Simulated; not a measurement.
# Sr_i in SrCl₂: formation energy and charge states

A Sr interstitial, placed in a void with 5 neighbours (Sr_i) in SrCl₂ (Fm3̄m), in a supercell of 54 atoms. The total energies were computed with r²SCAN, at geometries from PBEsol. Zero on the horizontal axis is the valence edge.

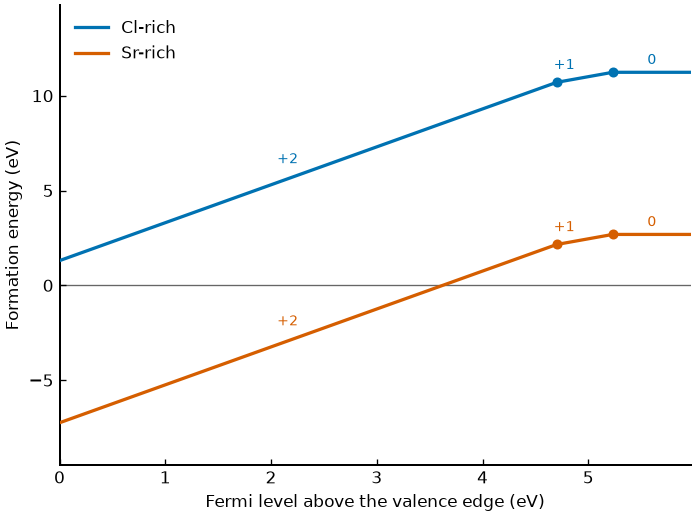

From the valence edge to the conduction edge the lowest charge state goes +2 → +1 → 0. The transition levels are ε(+2/+1) = 4.70 eV and ε(+1/0) = 5.23 eV, counted from the valence edge. Going from Cl-rich to Sr-rich conditions lowers all formation energies by 8.55 eV and leaves the transition levels where they are. Under Sr-rich conditions the energy falls below zero for some positions of the Fermi level, where the crystal would take up the defect by itself. Compounds other than the host aren't considered in these limits. Charge states from +2 to −1 were run. In charge state −1 carriers would sit in a band of the host, so it is left out. Only this site was run; in some charge states another one may be lower. Charged states carry corrections for the periodic images and the potential's zero, of up to 1.27 eV. The gap is 5.97 eV in r²SCAN, as a rule still less than the measured one.

Wall times in the study that this comes from, which may hold more runs than are used here, all on 4 threads of Intel Xeon Platinum 8488C (Sapphire Rapids), shared host:

| run | level | formula | atoms | charge | k-mesh | cutoff | wall time |
| --- | --- | --- | --- | --- | --- | --- | --- |
| SCF | r2SCAN, spin-polarised | Sr19Cl36 | 55 | -1 | 1×1×1 | 500 eV | 83 s |
| SCF | r2SCAN | Sr19Cl36 | 55 | 0 | 1×1×1 | 500 eV | 58 s |
| SCF | r2SCAN, spin-polarised | Sr19Cl36 | 55 | +1 | 1×1×1 | 500 eV | 3.5 min |
| SCF | r2SCAN | Sr19Cl36 | 55 | +2 | 1×1×1 | 500 eV | 23 s |
| SCF | r2SCAN, spin-polarised | Sr19Cl36 | 55 | 0 | 1×1×1 | 500 eV | 79 s |
| SCF and bands | r2SCAN | SrCl2 | 3 | 0 | 2×3×3 | 500 eV | 3.7 s |
| place-levels (post-processing) | r2SCAN | Sr19Cl36 | 55 | 0 | – | – | 0.24 s |

Each time is that of one step. Some steps read the files of earlier runs, which need not all be listed here.
